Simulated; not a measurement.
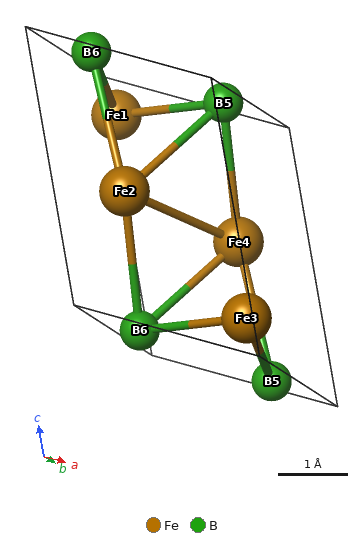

**Figure 1.** The input geometry (ball-and-stick view of the cell of the calculation, seen at an oblique angle; atoms are numbered from 1 in the order of the input).

# Run report: Fe$_{2}$B, geometry relaxation (part 1 of 2)

- system: Fe$_{2}$B (I4/mcm, 6 atoms in the cell)
- method: DFT r2SCAN, scalar-relativistic, plane waves, PAW, spin-polarised

The structure derives from an entry of the Crystallography Open Database. Figures and captions count atoms from 1; the log counts them from 0 in places.

The input
```yaml
crystal:
  lattice:
    - [-2.5252450635, 2.5252450635, 2.1209519732]
    - [2.5252450635, -2.5252450635, 2.1209519732]
    - [2.5252450635, 2.5252450635, -2.1209519732]
  atoms:
    - { symbol: Fe, position: [0.1668862027, 0.6668862027, 0.8337724053], spin: 2.5 }
    - { symbol: Fe, position: [0.3331137973, 0.1668862027, 0.5], spin: 2.5 }
    - { symbol: Fe, position: [0.8331137973, 0.3331137973, 0.1662275947], spin: 2.5 }
    - { symbol: Fe, position: [0.6668862027, 0.8331137973, 0.5], spin: 2.5 }
    - { symbol: B, position: [0.75, 0.75, 0.0] }
    - { symbol: B, position: [0.25, 0.25, 0.0] }
basis:
  ecutwfc: 500
  ecutrho_ratio: 4
kpoints:
  mp_grid: { grid: [12, 12, 12] }
hamiltonian:
  xc: r2scan
scf:
  occupations: { method: gaussian, width: 0.05 }
output:
  forces: true
  stress: true
  eigenvalues: true
  populations: true
magnetization:
  spin_polarized: true
relax:
  f_tol: 0.02
  max_steps: 40
  cell: { stress_tol: 0.2, fix: [volume] }
```

Machine: 4 threads of Intel Xeon @ 2.50GHz (Skylake/Cascade Lake), 189 GiB of memory available, shared host.

Launched with:
```bash
dft run input.yaml --threads 4 --pin off --max-ram 10240MiB --backend cpu --events-out ev --progress --plain --runs-dir out
```

The program's output
```
Engine: dft, x86_64-unknown-linux-gnu
Pseudopotentials: kind: paw
Pseudopotential: Fe, paw, valence charge 16, recommended cutoff 500 eV (meta_gga), Fe.paw
Pseudopotential: B, paw, valence charge 3, recommended cutoff 500 eV (meta_gga), B.paw
Functional definition: r2SCAN
  parameter k0 = 0.174
  parameter k1 = 0.065
  parameter a1 = 4.9479
  exchange = r2scan_x(k0 = k0, k1 = k1, a1 = a1)
  correlation = r2scan_c
Crystal: 6 atoms, lattice volume = 54.100 Å³
Basis set: ecut = 500 eV, 1351 PW (Γ), exchange–correlation on 128×128×128 points (64 copies of the dense FFT grid, shifted against one another)
Bands: 48, of which v1, the nominal top of the filled ones, is band 35 counted from 1 (34 counted from 0)
Symmetry: 16 space group operations
Space group: I4/mcm (ITA 140), of the structure as read, at distance tolerance 3.8e-5 Å
Magnetic group: BNS 140.541 (UNI 1201), of the structure as read, at distance tolerance 3.8e-5 Å
k-points: 163 of 1728
Non-local potential: Fe, projectors of the file, l = 0: 3, l = 1: 2, l = 2: 3, l = 3: 1
Non-local potential: B, projectors of the file, l = 0: 2, l = 1: 2, l = 2: 1
PAW form: soft (Blöchl's): semilocal exchange-correlation on the pseudo side does not see the compensation charge
PAW frozen core: Fe, regenerated for the run's functional (the file was generated under x = pbe(κ = 0.804, μ = 0.2195149727645171), c = pbe(β = 0.06672455060314922))
PAW frozen core: B, regenerated for the run's functional (the file was generated under x = pbe(κ = 0.804, μ = 0.2195149727645171), c = pbe(β = 0.06672455060314922))
PAW one-centre angular grid: Fe, 590 points (default); XC on 160 Gauss nodes
PAW one-centre angular grid: B, 302 points (default); XC on 160 Gauss nodes
Initial density: superposition of atomic densities (chi_scale 0.1, normalization cell)
Starting moments: Σ|m| = 10 μB on 4 of 6 sites
Initial wavefunctions: pseudopotential atomic-orbital guess
Functional: x = r2scan, c = r2scan; τ floored in thin density (d = 2e-4 eV/Å³)
SCF iter   1: F=—  HF=-18258.462759 eV  |F-HF|=—  |Δ(HF+E_count)|=         —  Δρ=1.05e-1 (↑5.17e-2 ↓1.05e-1)  dr2=1.09e1  dr2_τ=1.33e-1  dr2_m=4.26e-1  M=9.297 μB ∫|m|=9.978 μB  β_m=1.00  ethr=3.10e-3  ⟨swp⟩=5.6  Hψ=52132  notcnv=0  defer=10
Mixer restart at iter 1: flushing history
preconditioner: auto → Kerker (q_TF=auto, 2.848 Å⁻¹)  [metal: Δε(μ)=0.002 eV  Ē_g=8.757 eV  σ=0.050 eV  W_gap=0.02  n_scr=16 (ndim 8)  ℏωp=31.1 eV  f_vac=0.000  D(μ)=2.79/eV (n_scr^D=18)]
spin=Collinear: Kerker preconditioning applied to the charge; magnetization (m = ρ↑ − ρ↓) channel mixes plain (no charge-response kernel on spin).
SCF iter   2: F=—  HF=-18255.720594 eV  |F-HF|=—  |Δ(HF+E_count)|=    2.74e0  Δρ=4.25e-2 (↑1.55e-2 ↓4.25e-2)  dr2=1.67e0  dr2_τ=2.94e-2  dr2_m=1.50e-1  M=9.334 μB ∫|m|=10.494 μB  β_m=1.00  ethr=3.10e-3  ⟨swp⟩=3.8  Hψ=33756  notcnv=0  defer=1312  κ⁻¹=1.0e0(r=1)
SCF iter   3: F=—  HF=-18256.257185 eV  |F-HF|=—  |Δ(HF+E_count)|=   5.37e-1  Δρ=1.11e-2 (↑9.97e-3 ↓1.11e-2)  dr2=1.01e-1  dr2_τ=3.57e-3  dr2_m=8.28e-4  M=9.334 μB ∫|m|=10.744 μB  β_m=1.00  ethr=2.38e-3  ⟨swp⟩=2.1  Hψ=20503  notcnv=0  defer=1306  κ⁻¹=3.7e-2(r=2)
SCF iter   4: F=—  HF=-18256.882225 eV  |F-HF|=—  |Δ(HF+E_count)|=         —  Δρ=1.16e-2 (↑1.16e-2 ↓8.33e-3)  dr2=9.72e-2  dr2_τ=1.95e-3  dr2_m=3.38e-3  M=9.364 μB ∫|m|=10.817 μB  β_m=1.00  ethr=1.44e-4  ⟨swp⟩=3.0  Hψ=29697  notcnv=0  defer=1292
Mixer restart at iter 4: flushing history
SCF iter   5: F=—  HF=-18257.449575 eV  |F-HF|=—  |Δ(HF+E_count)|=   5.67e-1  Δρ=7.66e-3 (↑6.06e-3 ↓7.66e-3)  dr2=5.23e-2  dr2_τ=1.26e-3  dr2_m=4.74e-4  M=9.327 μB ∫|m|=10.795 μB  β_m=1.00  ethr=1.39e-4  ⟨swp⟩=3.2  Hψ=27015  notcnv=0  defer=1282  κ⁻¹=1.0e0(r=1)
SCF iter   6: F=—  HF=-18258.028407 eV  |F-HF|=—  |Δ(HF+E_count)|=   5.79e-1  Δρ=4.73e-3 (↑3.31e-3 ↓4.73e-3)  dr2=2.46e-2  dr2_τ=2.57e-4  dr2_m=5.65e-4  M=9.247 μB ∫|m|=10.737 μB  β_m=1.00  ethr=7.48e-5  ⟨swp⟩=3.0  Hψ=32834  notcnv=0  defer=1282  κ⁻¹=1.5e-1(r=2)
SCF iter   7: F=—  HF=-18258.108186 eV  |F-HF|=—  |Δ(HF+E_count)|=   7.98e-2  Δρ=2.51e-3 (↑2.51e-3 ↓2.48e-3)  dr2=1.14e-2  dr2_τ=6.44e-5  dr2_m=4.07e-5  M=9.178 μB ∫|m|=10.680 μB  β_m=1.00  ethr=3.51e-5  ⟨swp⟩=3.0  Hψ=33679  notcnv=0  defer=1294  κ⁻¹=1.4e-2(r=3)
SCF iter   8: F=—  HF=-18258.108936 eV  |F-HF|=—  |Δ(HF+E_count)|=   7.50e-4  Δρ=1.70e-3 (↑1.70e-3 ↓1.23e-3)  dr2=1.05e-3  dr2_τ=1.80e-5  dr2_m=3.75e-4  M=9.170 μB ∫|m|=10.665 μB  β_m=1.00  ethr=1.62e-5  ⟨swp⟩=2.1  Hψ=30896  notcnv=0  defer=1298  κ⁻¹=6.5e-3(r=4)
SCF iter   9: F=—  HF=-18258.127975 eV  |F-HF|=—  |Δ(HF+E_count)|=   1.90e-2  Δρ=9.85e-4 (↑9.85e-4 ↓7.36e-4)  dr2=1.03e-3  dr2_τ=4.70e-6  dr2_m=1.15e-5  M=9.180 μB ∫|m|=10.671 μB  β_m=1.00  ethr=1.50e-6  ⟨swp⟩=2.4  Hψ=30554  notcnv=0  defer=1299  κ⁻¹=6.1e-3(r=5)
SCF iter  10: F=—  HF=-18258.127852 eV  |F-HF|=—  |Δ(HF+E_count)|=   1.23e-4  Δρ=7.23e-4 (↑7.23e-4 ↓5.70e-4)  dr2=5.09e-4  dr2_τ=2.71e-6  dr2_m=5.62e-6  M=9.184 μB ∫|m|=10.675 μB  β_m=1.00  ethr=1.47e-6  ⟨swp⟩=1.0  Hψ=15720  notcnv=0  defer=1299  κ⁻¹=4.8e-5(r=6)
SCF iter  11: F=—  HF=-18258.128314 eV  |F-HF|=—  |Δ(HF+E_count)|=   4.62e-4  Δρ=2.79e-4 (↑2.79e-4 ↓2.64e-4)  dr2=9.69e-5  dr2_τ=4.47e-7  dr2_m=1.15e-6  M=9.188 μB ∫|m|=10.679 μB  β_m=1.00  ethr=7.28e-7  ⟨swp⟩=2.4  Hψ=21550  notcnv=0  defer=1299  κ⁻¹=1.6e-5(r=7)
SCF iter  12: F=—  HF=-18258.128320 eV  |F-HF|=—  |Δ(HF+E_count)|=   5.69e-6  Δρ=1.29e-4 (↑1.06e-4 ↓1.29e-4)  dr2=1.75e-5  dr2_τ=6.27e-8  dr2_m=1.38e-7  M=9.187 μB ∫|m|=10.678 μB  β_m=1.00  ethr=1.38e-7  ⟨swp⟩=2.6  Hψ=27620  notcnv=0  defer=1299  κ⁻¹=9.5e-6(r=8)
SCF iter  13: F=—  HF=-18258.128384 eV  |F-HF|=—  |Δ(HF+E_count)|=   6.37e-5  Δρ=6.71e-5 (↑5.59e-5 ↓6.71e-5)  dr2=6.98e-6  dr2_τ=3.45e-8  dr2_m=7.49e-8  M=9.186 μB ∫|m|=10.678 μB  β_m=1.00  ethr=2.50e-8  ⟨swp⟩=2.0  Hψ=26936  notcnv=0  defer=1299  κ⁻¹=1.1e-5(r=8)
SCF iter  14: F=—  HF=-18258.128384 eV  |F-HF|=—  |Δ(HF+E_count)|=   2.96e-7  Δρ=4.46e-5 (↑4.46e-5 ↓4.46e-5)  dr2=2.68e-6  dr2_τ=1.58e-8  dr2_m=1.26e-8  M=9.187 μB ∫|m|=10.678 μB  β_m=1.00  ethr=9.97e-9  ⟨swp⟩=2.0  Hψ=24469  notcnv=0  defer=1299  κ⁻¹=9.0e-6(r=8)
SCF iter  15: F=—  HF=-18258.128385 eV  |F-HF|=—  |Δ(HF+E_count)|=   1.11e-6  Δρ=3.11e-5 (↑2.82e-5 ↓3.11e-5)  dr2=1.27e-6  dr2_τ=7.40e-9  dr2_m=6.49e-9  M=9.186 μB ∫|m|=10.678 μB  β_m=1.00  ethr=3.83e-9  ⟨swp⟩=1.0  Hψ=15656  notcnv=0  defer=1299  κ⁻¹=1.1e-6(r=8)
SCF iter  16: F=—  HF=-18258.128386 eV  |F-HF|=—  |Δ(HF+E_count)|=   7.35e-7  Δρ=5.66e-6 (↑5.66e-6 ↓4.52e-6)  dr2=1.02e-8  dr2_τ=5.97e-10  dr2_m=3.63e-9  M=9.186 μB ∫|m|=10.677 μB  β_m=1.00  ethr=1.82e-9  ⟨swp⟩=2.2  Hψ=22899  notcnv=0  defer=1299  κ⁻¹=6.0e-7(r=8)
SCF iter  17: F=—  HF=-18258.128386 eV  |F-HF|=—  |Δ(HF+E_count)|=   4.51e-9  Δρ=3.34e-6 (↑3.10e-6 ↓3.34e-6)  dr2=4.61e-9  dr2_τ=2.50e-10  dr2_m=1.82e-10  M=9.186 μB ∫|m|=10.677 μB  β_m=1.00  ethr=1.46e-11  ⟨swp⟩=2.0  Hψ=27111  notcnv=0  defer=1299  κ⁻¹=4.1e-6(r=8)
SCF iter  18: F=-18258.128386 eV  HF=-18258.128386 eV  |F-HF|=1.41e-8  |Δ(HF+E_count)|=   1.88e-8  Δρ=3.55e-6 (↑1.89e-6 ↓3.55e-6)  dr2=5.42e-9  dr2_τ=1.52e-10  dr2_m=1.49e-9  M=9.186 μB ∫|m|=10.677 μB  ethr=6.59e-12  ⟨swp⟩=8.0  Hψ=65942  notcnv=0
SCF 1 converged in 18 iterations: F = -18258.128386 eV  dr2 = 5.42e-9
  greatest PAW one-centre occupation: 1.004 electrons in one spin orbital (limit 2), on the Fe atom at site 3 (counted from 0), in its partial waves of l = 1
relax step   1: F+E_penalty+E_count = -18258.12838582 eV  Δ(F+E_penalty+E_count) = +0.000e0 eV  max|allowed force component| = 2.706e-2 eV/Å  Δτ_max = 0.0000 Å  P = +3.538 GPa  Ω = 54.100 Å³  fix = [volume]  reactions: volume +3.538 GPa  (18 SCF iters, dr2 threshold 1.00e-7 eV, accepted)
Initial density: handed on by an earlier stage of this run
Starting moments: Σ|m| = 10 μB on 4 of 6 sites; this step starts from the density that it was given
Initial wavefunctions: those handed on with the density
iter 1 solved again at ethr=1.03e-7 eV; its pass at ethr=3.10e-3 eV (dr2=7.18e-5 eV) is discarded
SCF iter   1: F=—  HF=-18258.128989 eV  |F-HF|=—  |Δ(HF+E_count)|=         —  Δρ=4.51e-4 (↑1.64e-4 ↓4.51e-4)  dr2=8.39e-5  dr2_τ=1.13e-4  dr2_m=2.64e-5  M=9.183 μB ∫|m|=10.675 μB  β_m=1.00  ethr=1.03e-7  ⟨swp⟩=3.2  Hψ=68418  notcnv=0
preconditioner: auto → Kerker (q_TF=auto, 2.003 Å⁻¹)  [metal: Δε(μ)=0.005 eV  Ē_g=8.805 eV  σ=0.050 eV  W_gap=0.06  n_scr=12 (ndim 8)  ℏωp=31.1 eV  f_vac=0.000  D(μ)=3.39/eV (n_scr^D=34)]
spin=Collinear: Kerker preconditioning applied to the charge; magnetization (m = ρ↑ − ρ↓) channel mixes plain (no charge-response kernel on spin).
SCF iter   2: F=—  HF=-18258.129321 eV  |F-HF|=—  |Δ(HF+E_count)|=   3.33e-4  Δρ=2.27e-4 (↑1.39e-4 ↓2.27e-4)  dr2=2.93e-5  dr2_τ=3.23e-7  dr2_m=2.14e-6  M=9.182 μB ∫|m|=10.675 μB  β_m=1.00  ethr=1.03e-7  ⟨swp⟩=2.0  Hψ=27087  notcnv=0  κ⁻¹=1.0e0(r=1)
SCF iter   3: F=—  HF=-18258.129350 eV  |F-HF|=—  |Δ(HF+E_count)|=   2.90e-5  Δρ=1.68e-4 (↑1.20e-4 ↓1.68e-4)  dr2=1.78e-5  dr2_τ=8.23e-8  dr2_m=3.68e-7  M=9.182 μB ∫|m|=10.675 μB  β_m=1.00  ethr=4.18e-8  ⟨swp⟩=1.6  Hψ=20591  notcnv=0  κ⁻¹=1.9e-2(r=2)
SCF iter   4: F=—  HF=-18258.129384 eV  |F-HF|=—  |Δ(HF+E_count)|=   3.31e-5  Δρ=7.61e-5 (↑7.61e-5 ↓6.07e-5)  dr2=2.93e-6  dr2_τ=3.31e-8  dr2_m=7.73e-8  M=9.181 μB ∫|m|=10.675 μB  β_m=1.00  ethr=2.55e-8  ⟨swp⟩=2.0  Hψ=23027  notcnv=0  κ⁻¹=4.6e-3(r=3)
SCF iter   5: F=—  HF=-18258.129391 eV  |F-HF|=—  |Δ(HF+E_count)|=   7.34e-6  Δρ=2.67e-5 (↑2.67e-5 ↓2.61e-5)  dr2=3.18e-7  dr2_τ=5.69e-9  dr2_m=6.75e-9  M=9.181 μB ∫|m|=10.675 μB  β_m=1.00  ethr=4.19e-9  ⟨swp⟩=2.0  Hψ=27074  notcnv=0  κ⁻¹=7.5e-4(r=4)
SCF iter   6: F=-18258.129392 eV  HF=-18258.129392 eV  |F-HF|=3.19e-7  |Δ(HF+E_count)|=   8.84e-7  Δρ=2.21e-5 (↑1.56e-5 ↓2.21e-5)  dr2=1.74e-7  dr2_τ=1.81e-9  dr2_m=1.01e-8  M=9.181 μB ∫|m|=10.675 μB  ethr=4.55e-10  ⟨swp⟩=2.2  Hψ=53816  notcnv=0
SCF 2 converged in 6 iterations: F = -18258.129392 eV  dr2 = 1.74e-7
  greatest PAW one-centre occupation: 1.004 electrons in one spin orbital (limit 2), on the Fe atom at site 2 (counted from 0), in its partial waves of l = 1
relax step   2: F+E_penalty+E_count = -18258.12939217 eV  Δ(F+E_penalty+E_count) = -1.006e-3 eV  max|allowed force component| = 2.629e-2 eV/Å  Δτ_max = 0.0004 Å  P = +3.478 GPa  Ω = 54.100 Å³  energy of the carried Pulay correction = -3.195e-17 eV  fix = [volume]  reactions: volume +3.478 GPa  (6 SCF iters, dr2 threshold 6.00e-7 eV, accepted)
iter 1 solved again at ethr=2.26e-6 eV; its pass at ethr=3.10e-3 eV (dr2=1.59e-3 eV) is discarded
SCF iter   1: F=—  HF=-18258.123292 eV  |F-HF|=—  |Δ(HF+E_count)|=         —  Δρ=2.02e-3 (↑7.12e-4 ↓2.02e-3)  dr2=1.60e-3  dr2_τ=2.74e-3  dr2_m=5.08e-4  M=9.171 μB ∫|m|=10.667 μB  β_m=1.00  ethr=2.26e-6  ⟨swp⟩=2.1  Hψ=72946  notcnv=0
preconditioner: auto → Kerker (q_TF=auto, 2.003 Å⁻¹)  [metal: Δε(μ)=0.004 eV  Ē_g=8.808 eV  σ=0.050 eV  W_gap=0.04  n_scr=12 (ndim 8)  ℏωp=31.1 eV  f_vac=0.000  D(μ)=3.28/eV (n_scr^D=34)]
spin=Collinear: Kerker preconditioning applied to the charge; magnetization (m = ρ↑ − ρ↓) channel mixes plain (no charge-response kernel on spin).
SCF iter   2: F=—  HF=-18258.129864 eV  |F-HF|=—  |Δ(HF+E_count)|=   6.57e-3  Δρ=8.58e-4 (↑5.57e-4 ↓8.58e-4)  dr2=4.76e-4  dr2_τ=1.22e-5  dr2_m=2.00e-5  M=9.170 μB ∫|m|=10.666 μB  β_m=1.00  ethr=2.26e-6  ⟨swp⟩=2.0  Hψ=29745  notcnv=0  κ⁻¹=1.0e0(r=1)
SCF iter   3: F=—  HF=-18258.130221 eV  |F-HF|=—  |Δ(HF+E_count)|=   3.57e-4  Δρ=6.26e-4 (↑4.68e-4 ↓6.26e-4)  dr2=2.80e-4  dr2_τ=1.25e-6  dr2_m=4.06e-6  M=9.169 μB ∫|m|=10.666 μB  β_m=1.00  ethr=6.80e-7  ⟨swp⟩=1.0  Hψ=15654  notcnv=0  κ⁻¹=1.2e-2(r=2)
SCF iter   4: F=—  HF=-18258.130646 eV  |F-HF|=—  |Δ(HF+E_count)|=   4.25e-4  Δρ=2.45e-4 (↑2.45e-4 ↓1.92e-4)  dr2=3.01e-5  dr2_τ=3.45e-7  dr2_m=8.17e-7  M=9.170 μB ∫|m|=10.667 μB  β_m=1.00  ethr=4.00e-7  ⟨swp⟩=2.0  Hψ=23398  notcnv=0  κ⁻¹=1.9e-3(r=3)
SCF iter   5: F=—  HF=-18258.130706 eV  |F-HF|=—  |Δ(HF+E_count)|=   6.03e-5  Δρ=1.05e-4 (↑1.05e-4 ↓1.03e-4)  dr2=4.94e-6  dr2_τ=1.17e-7  dr2_m=5.22e-8  M=9.170 μB ∫|m|=10.667 μB  β_m=1.00  ethr=4.30e-8  ⟨swp⟩=2.0  Hψ=27069  notcnv=0  κ⁻¹=4.2e-4(r=4)
SCF iter   6: F=—  HF=-18258.130716 eV  |F-HF|=—  |Δ(HF+E_count)|=   1.03e-5  Δρ=7.01e-5 (↑4.10e-5 ↓7.01e-5)  dr2=1.46e-6  dr2_τ=1.85e-8  dr2_m=1.61e-7  M=9.170 μB ∫|m|=10.667 μB  β_m=1.00  ethr=7.05e-9  ⟨swp⟩=2.0  Hψ=26956  notcnv=0  κ⁻¹=6.3e-5(r=5)
SCF iter   7: F=—  HF=-18258.130722 eV  |F-HF|=—  |Δ(HF+E_count)|=   6.15e-6  Δρ=2.76e-5 (↑2.12e-5 ↓2.76e-5)  dr2=4.03e-7  dr2_τ=4.12e-9  dr2_m=1.06e-8  M=9.170 μB ∫|m|=10.667 μB  β_m=1.00  ethr=2.08e-9  ⟨swp⟩=2.0  Hψ=26556  notcnv=0  κ⁻¹=1.2e-5(r=6)
SCF iter   8: F=-18258.130723 eV  HF=-18258.130723 eV  |F-HF|=1.29e-7  |Δ(HF+E_count)|=   6.32e-7  Δρ=1.30e-5 (↑1.30e-5 ↓1.23e-5)  dr2=7.48e-8  dr2_τ=2.13e-9  dr2_m=7.14e-10  M=9.170 μB ∫|m|=10.667 μB  ethr=5.75e-10  ⟨swp⟩=3.1  Hψ=53445  notcnv=0
SCF 3 converged in 8 iterations: F = -18258.130723 eV  dr2 = 7.48e-8
relax step   3: F+E_penalty+E_count = -18258.13072310 eV  Δ(F+E_penalty+E_count) = -1.331e-3 eV  max|allowed force component| = 1.672e-2 eV/Å  Δτ_max = 0.0047 Å  P = +3.412 GPa  Ω = 54.100 Å³  energy of the carried Pulay correction = +2.130e-17 eV  fix = [volume]  reactions: volume +3.412 GPa  (8 SCF iters, dr2 threshold 6.00e-7 eV, accepted)
Initial wavefunctions: pseudopotential atomic-orbital guess (no wavefunctions were taken with the density)
iter 1 solved again at ethr=4.79e-8 eV; its pass at ethr=3.10e-3 eV (dr2=3.35e-5 eV) is discarded
```

Run time: the r2SCAN fixed-volume relaxation behind this (6 atoms in its input) took 5.2 min (wall time) on 4 threads of Intel Xeon at 2.5 GHz (Skylake/Cascade Lake). The machine was shared, so the time is rough. The program was a development build.
